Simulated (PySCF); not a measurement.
**CO2 (carbon dioxide): BHLYP/cc-pVTZ**

What is the vertical ionisation energy of CO2 (carbon dioxide) at BHLYP/cc-pVTZ? Input form: a Python script.

The calculation is run with PySCF 2.14.0.

1 further run of the same task is left out (set aside as unsound or not needed).

**The experiment to reproduce.**

NIST CCCBDB quotes, for the gas: vertical ionisation energy 13.78 eV.

The runs below are set against these values where they give the same quantity.

## 1. The system as given

The species is CO2 (3 atoms), meant as a singlet with charge 0. SMILES: `O=C=O`. The shape is that of a PBE0-D4/def2-TZVP optimisation.

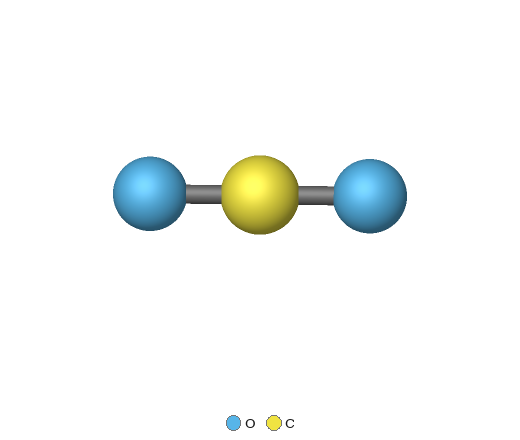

The structure, seen from a chosen angle (oxygen blue, carbon yellow).

## 2. The energy at BHLYP/cc-pVTZ

run.py

```python
from pyscf import gto, dft

mol = gto.Mole()
mol.atom = [
    ('O', (0.371620, -1.091900, 0.088230)),
    ('C', (0.000120, 0.000050, 0.000070)),
    ('O', (-0.371750, 1.091850, -0.088290)),
]
mol.max_memory = 1860
mol.verbose = 3
mol.basis = 'cc-pvtz'
mol.spin = 0
mol.charge = 0
mol.build()

mf = dft.RKS(mol, xc='bhandhlyp')
mf.grids.level = 5
mf.conv_tol = 1e-10
mf.kernel()
if not mf.converged:
    mf = mf.newton().run(mf.mo_coeff, mf.mo_occ)

e_final = mf.e_tot
print('E(%s) = %.9f' % ('BHLYP', e_final))
```

The run is started by

```bash
OMP_NUM_THREADS=1 python run.py
```

Standard output:

```text
converged SCF energy = -188.561308379496
E(BHLYP) = -188.561308379
```

Wall time 8.4 s (1 thread of Arm Neoverse V1, shared host); peak memory 0.42 GiB.

## 3. The doublet cation

input.py

```python
from pyscf import gto, dft

mol = gto.Mole()
mol.atom = [
    ('O', (0.371620, -1.091900, 0.088230)),
    ('C', (0.000120, 0.000050, 0.000070)),
    ('O', (-0.371750, 1.091850, -0.088290)),
]
mol.max_memory = 1860
mol.spin = 1
mol.verbose = 3
mol.charge = 1
mol.basis = 'cc-pvtz'
mol.build()

ks = dft.UKS(mol, xc='bhandhlyp')
ks.grids.level = 5
ks.conv_tol = 1e-10
ks.kernel()
if not ks.converged:
    ks = ks.newton().run(ks.mo_coeff, ks.mo_occ)

etot = ks.e_tot
print('E(%s) = %.9f' % ('BHLYP', etot))
```

The run is started by

```bash
OMP_NUM_THREADS=1 python input.py
```

Standard output:

```text
WARN: HOMO -0.462966554981754 >= LUMO -0.462966554981756

converged SCF energy = -188.059835000136  <S^2> = 0.81917342  2S+1 = 2.0680169
E(BHLYP) = -188.059835000
```

Run time: 17 s. Hardware: 1 thread of Arm Neoverse V1, shared host; peak memory 0.44 GiB.

## 4. Outcome

At BHLYP/cc-pVTZ:

| quantity | value |
| --- | --- |
| singlet CO2: total energy | -188.56131 Eh |
| singlet CO2: dipole moment | 0.00 D |
| singlet CO2: HOMO energy | -12.21 eV |
| singlet CO2: LUMO energy | 2.23 eV |
| singlet CO2: HOMO–LUMO gap | 14.45 eV |
| doublet cation: total energy | -188.05984 Eh |
| doublet cation: HOMO energy (highest over α and β) | -22.17 eV |
| doublet cation: LUMO energy (lowest over α and β) | -15.10 eV |
| doublet cation: ⟨S²⟩ | 0.819 |
| vertical ionisation energy (to the doublet cation) | 13.646 eV |

In words: Removing an electron at fixed nuclei costs 13.65 eV (1317 kJ/mol). The negative HOMO energy of the first species, 12.21 eV, lies 1.43 eV below that difference. The measured vertical value is 13.78 eV (NIST CCCBDB): this level is 0.13 eV (1.0 %) too low. Mulliken charges (doublet cation) run from +0.22 on O1 to +0.56 on C2; they depend strongly on the basis.
